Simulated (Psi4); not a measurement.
# MnH (SMILES [H][Mn]): a chain of runs

Aim: a geometry optimisation (U-wB97X-D/6-31G**), then the harmonic vibrations, then a single-point energy (USCS-MP2/aug-cc-pVDZ) of MnH. 

Program for the calculation: Psi4 1.11.

**Experimental background.**

From Huber and Herzberg, Constants of Diatomic Molecules, for the gas: bond length 1.7311 Å; harmonic wavenumber 1548 cm⁻¹.

The runs below are set against these values where they give the same quantity.

## (1) The structure to begin with

The species is MnH (2 atoms), meant as a septet with charge 0. SMILES: `[H][Mn]`. The shape comes from GFN2-xTB, which is rough for such elements, and wasn't checked as a minimum. The run starts from this shape.

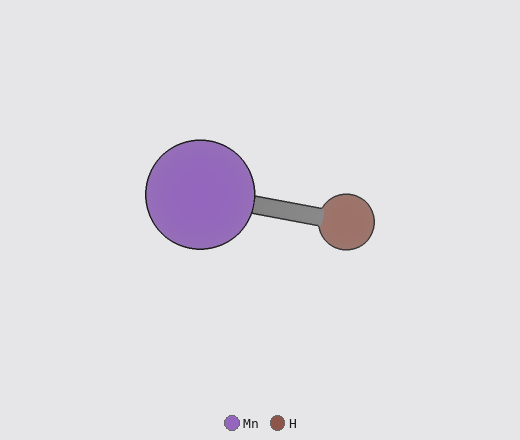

Viewed from a chosen angle; manganese purple, hydrogen brown.

## (2) A geometry optimisation at U-wB97X-D/6-31G(d,p) (density fitting, Cartesian functions) (run 1)

File hmn.inp:

```
memory 1600 mb

molecule molecule1 {
  0 7
  Mn     0.000300     0.005880    -0.812040
  H     -0.000300    -0.005880     0.812040
}

set basis 6-31G**
set reference uks
set geom_maxiter 60

opt('wb97x-d')
```

Run with:

```sh
$ psi4 hmn.inp hmn.out -n 1
```

hmn.out:

```text
[...]
  Running in c2v symmetry.
[...]
  Nuclear repulsion =    8.145585532854618
[...]
  Multiplicity = 7
[...]
  Nalpha       = 16
  Nbeta        = 10
[...]
    Number of basis functions: 44
[...]
   @DF-UKS iter   1: -1150.65046113579956   -5.85819e-01   5.80608e-02 ADIIS/DIIS
[...]
   @DF-UKS iter   9: -1151.40447231338771   -9.09495e-13   2.09216e-09 DIIS
[...]
   @S^2 Observed:                1.200145111E+01
[...]
  @DF-UKS Final Energy: -1151.40447231338771
   => Energetics <=
    Nuclear Repulsion Energy =              7.6239205358418278
    One-Electron Energy =               -1600.9137237759773598
    Two-Electron Energy =                 480.7608572219442067
    DFT Exchange-Correlation Energy =     -38.8754998141618415
    Empirical Dispersion Energy =          -0.0000264810341954
    VV10 Nonlocal Energy =                  0.0000000000000000
    Total Energy =                      -1151.4044723133874868
[...]
 Multipole Moments:
 ------------------------------------------------------------------------------------
     Multipole            Electronic (a.u.)      Nuclear  (a.u.)        Total (a.u.)
 ------------------------------------------------------------------------------------
 L = 1.  Multiply by 2.5417464519 to convert [e a0] to [Debye]
 Dipole X            :          0.0000000            0.0000000            0.0000000
 Dipole Y            :          0.0000000            0.0000000            0.0000000
 Dipole Z            :         -2.2520369            1.7432910           -0.5087459
 Magnitude           :                                                    0.5087459
[...]
  -Total Gradient:
     Atom            X                  Y                   Z
    ------   -----------------  -----------------  -----------------
       1        0.000000000000     0.000000000000     0.000409843147
       2        0.000000000000     0.000000000000     0.000195286119
[...]
    Final optimized geometry and variables:
    Molecular point group: c2v
    Full point group: C_inf_v
    Geometry (in Angstrom), charge = 0, multiplicity = 7:
    MN          -0.000000000000     0.000000000000    -0.031259346744
    H            0.000000000000     0.000000000000     1.703993559494
    Psi4 run time: 0:00:11.94
[...]
```

Standard output:

```text
Optimizer: Optimization complete!
```

Run time: 13 s. Hardware: 1 thread of Intel Xeon 6975P-C (Granite Rapids), shared host; peak memory 0.32 GiB.

Step by step:

```tsv
step	energy from the first frame kept (eV)	largest force (eV/Å)
0	0.0000	1.2016
1	-0.0593	0.1585
2	-0.0602	0.0433
3	-0.0602	0.0211
```

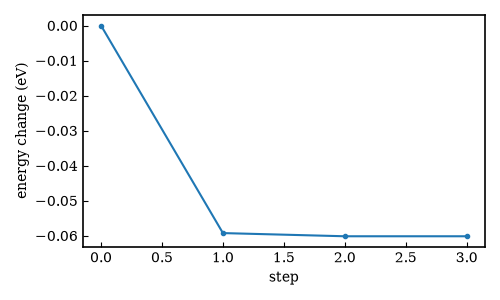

Energy along the run.

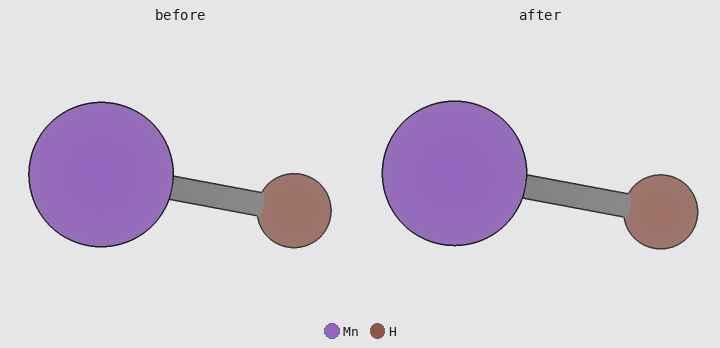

Before and after, at one scale.

After the run. Bond lengths: Mn1–H2 1.735 Å.

## (3) Vibrational wavenumbers at U-wB97X-D/6-31G(d,p) (density fitting, Cartesian functions) (run 2)

File hmn.xyz:

```xyz
2
HMn
Mn     0.000301     0.005894    -0.814042
H     -0.000340    -0.006670     0.921165
```

File hmn.py:

```python
import psi4

psi4.set_memory('1600 MB')
psi4.set_num_threads(1)
psi4.set_output_file('output.dat', False)

with open('hmn.xyz') as f:
    atoms = ''.join(f.readlines()[2:])
m = psi4.geometry('0 7\n' + atoms + '')

psi4.set_options({
    'basis': '6-31G**',
    'reference': 'uks',
    't': 298.15,
    'rotational_symmetry_number': 1,
})

energy_value, wavefunction = psi4.frequency("wb97x-d", return_wfn=True)
print(f'total energy {energy_value:.8f} hartree = {energy_value * 27.211386:.5f} eV')
print('wavenumbers / cm^-1:', wavefunction.frequencies().np.round(1))
```

Run with:

```sh
$ python hmn.py
```

output.dat:

```text
[...]
  Running in c2v symmetry.
[...]
  Nuclear repulsion =    7.623921866099740
[...]
  Multiplicity = 7
[...]
  Nalpha       = 16
  Nbeta        = 10
[...]
    Number of basis functions: 44
[...]
   @DF-UKS iter   1: -1150.61595627272436   -5.79358e-01   5.88571e-02 ADIIS/DIIS
[...]
  Running in cs symmetry.
[...]
   @DF-UKS iter  15: -1151.40447223599222   -3.18323e-12   8.39852e-09 DIIS
[...]
   @S^2 Observed:                1.200145110E+01
[...]
  @DF-UKS Final Energy: -1151.40447223599222
   => Energetics <=
    Nuclear Repulsion Energy =              7.6239129109215629
    One-Electron Energy =               -1600.9137066852217686
    Two-Electron Energy =                 480.7608476450780586
    DFT Exchange-Correlation Energy =     -38.8754996255775964
    Empirical Dispersion Energy =          -0.0000264811926124
    VV10 Nonlocal Energy =                  0.0000000000000000
    Total Energy =                      -1151.4044722359924435
[...]
 Multipole Moments:
 ------------------------------------------------------------------------------------
     Multipole            Electronic (a.u.)      Nuclear  (a.u.)        Total (a.u.)
 ------------------------------------------------------------------------------------
 L = 1.  Multiply by 2.5417464519 to convert [e a0] to [Debye]
 Dipole X            :          0.0000000            0.0000000            0.0000000
 Dipole Y            :         -0.0034517            0.0026720           -0.0007798
 Dipole Z            :         -2.2520380            1.7432907           -0.5087473
 Magnitude           :                                                    0.5087479
[...]
  -Total Gradient:
     Atom            X                  Y                   Z
    ------   -----------------  -----------------  -----------------
       1        0.000000000000     0.000000627818     0.000409549852
       2        0.000000000000     0.000000299683     0.000195579705
[...]
  ==> Harmonic Vibrational Analysis <==
[...]
  Freq [cm^-1]                1531.1490
[...]
  IR activ [km/mol]            413.8907
[...]
  Total E_0, Enthalpy at 0 [K]                                                        -1151.40098416 [Eh]
[...]
  Total H, Enthalpy at  298.15 [K]                                                    -1151.39767520 [Eh]
[...]
  Total G, Gibbs energy at  298.15 [K]                                                -1151.42191026 [Eh]
[...]
```

Standard output:

```text
total energy -1151.40447238 hartree = -31331.31154 eV
wavenumbers / cm^-1: [1531.1]
```

Run time: 16 s. Hardware: 1 thread of Intel Xeon 6975P-C (Granite Rapids), shared host; peak memory 0.34 GiB.

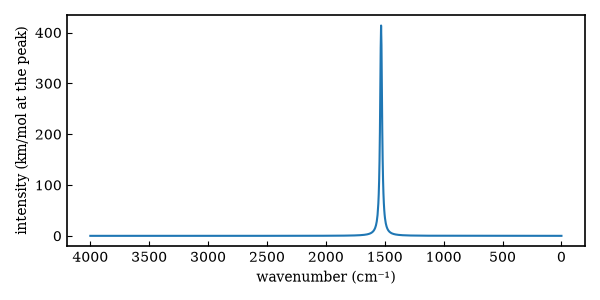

Harmonic infrared spectrum, unscaled, lines broadened by 10 cm⁻¹.

## (4) A single-point energy at USCS-MP2/aug-cc-pVDZ (density fitting) (run 3)

File job.inp:

```
memory 1.6 GB

molecule {
  0 7
  Mn
  H 1 1.735253
}

set {
  reference   uhf
  freeze_core true
}

energy('scs-mp2/aug-cc-pVDZ')
print_variables()
```

Run with:

```sh
$ psi4 job.inp job.out -n 1
```

job.out:

```text
[...]
  Running in c2v symmetry.
[...]
  Nuclear repulsion =    7.623920123895480
[...]
  Multiplicity = 7
[...]
  Nalpha       = 16
  Nbeta        = 10
[...]
    Number of basis functions: 68
[...]
   @UHF iter   1: -1149.96348394452002   -1.49494e+00   2.47559e-02 DIIS/ADIIS
[...]
   @UHF iter  15: -1150.42209657695980   -2.95586e-12   7.64166e-09 DIIS
[...]
   @S^2 Observed:                1.200470709E+01
[...]
    Orbital Energies [Eh]
    ---------------------
    Alpha Occupied:
       1A1  -240.546548     2A1   -29.189632     1B1   -24.892571
       1B2   -24.892571     3A1   -24.891826     4A1    -4.032343
       2B1    -2.739274     2B2    -2.739274     5A1    -2.737456
       6A1    -0.656827     1A2    -0.656827     7A1    -0.652888
       3B1    -0.649655     3B2    -0.649655     8A1    -0.401020
       9A1    -0.258108
    Alpha Virtual:
       4B2     0.011761     4B1     0.011761    10A1     0.025519
      11A1     0.033478     5B2     0.056847     5B1     0.056847
      12A1     0.082994    13A1     0.085564     2A2     0.085564
[...]
  @UHF Final Energy: -1150.42209657695980
   => Energetics <=
    Nuclear Repulsion Energy =              7.6239201238954797
    One-Electron Energy =               -1600.8838748420930642
    Two-Electron Energy =                 442.8378581412378026
    Total Energy =                      -1150.4220965769598024
  UHF NO Occupations:
  HONO-2 :    9 A1 1.0000000
  HONO-1 :    3 B2 1.0000000
[...]
 Multipole Moments:
 ------------------------------------------------------------------------------------
     Multipole            Electronic (a.u.)      Nuclear  (a.u.)        Total (a.u.)
 ------------------------------------------------------------------------------------
 L = 1.  Multiply by 2.5417464519 to convert [e a0] to [Debye]
 Dipole X            :          0.0000000            0.0000000            0.0000000
 Dipole Y            :          0.0000000            0.0000000            0.0000000
 Dipole Z            :         -2.2761237            1.7432911           -0.5328326
 Magnitude           :                                                    0.5328326
[...]
	SCS-MP2 Total Energy (a.u.)        : -1150.48622397685472
	SOS-MP2 Total Energy (a.u.)        : -1150.46193171300911
	SCSN-MP2 Total Energy (a.u.)       : -1150.55035973006443
[...]
	SOS-PI-MP2 Total Energy (a.u.)     : -1150.46857090235062
[...]
	MP2 Total Energy (a.u.)            : -1150.52816931520420
[...]
```

Wall time 58 s (1 thread of Intel Xeon 6975P-C (Granite Rapids), shared host); peak memory 1.2 GiB.

## (5) Summary of results

| quantity | value |
| --- | --- |
| run 1, U-wB97X-D/6-31G**: total energy at the end | -1151.40447 Eh |
| run 1, U-wB97X-D/6-31G**: dipole moment | 1.29 D |
| run 1, U-wB97X-D/6-31G**: HOMO energy (highest over α and β) | -6.21 eV |
| run 1, U-wB97X-D/6-31G**: LUMO energy (lowest over α and β) | -0.24 eV |
| run 1, U-wB97X-D/6-31G**: bond length | 1.735 Å |
| run 1, U-wB97X-D/6-31G**: dispersion energy | -0.07 kJ/mol |
| run 1, U-wB97X-D/6-31G**: ⟨S²⟩ | 12.001 |
| run 2, U-wB97X-D/6-31G**: harmonic wavenumber | 1531 cm⁻¹ |
| run 2, U-wB97X-D/6-31G**: zero-point energy | 9.2 kJ/mol |
| run 2, U-wB97X-D/6-31G**: ideal-gas entropy at 298.15 K (symmetry number 1 as used) | 51.0 cal/(mol K) |
| run 3, USCS-MP2/aug-cc-pVDZ: total energy | -1150.48622 Eh |
| run 3, USCS-MP2/aug-cc-pVDZ: HOMO energy (Hartree–Fock orbitals) (highest over α and β) | -7.02 eV |
| run 3, USCS-MP2/aug-cc-pVDZ: LUMO energy (Hartree–Fock orbitals) (lowest over α and β) | 0.26 eV |
| run 3, USCS-MP2/aug-cc-pVDZ: correlation energy (9 core orbitals frozen) | -64.1 mEh |
| run 3, USCS-MP2/aug-cc-pVDZ: ⟨S²⟩ of the reference determinant | 12.005 |

The optimisation (run 1, U-wB97X-D/6-31G**) took 4 steps and changed the energy by -0.060 eV. The one mode (run 2, U-wB97X-D/6-31G**) is real, so the shape is a minimum at this level. At U-wB97X-D/6-31G**: Experiment gives 1548 cm⁻¹ for the harmonic wavenumber (Huber and Herzberg, Constants of Diatomic Molecules), so the computed value is 17 cm⁻¹ (1.1 %) too low.
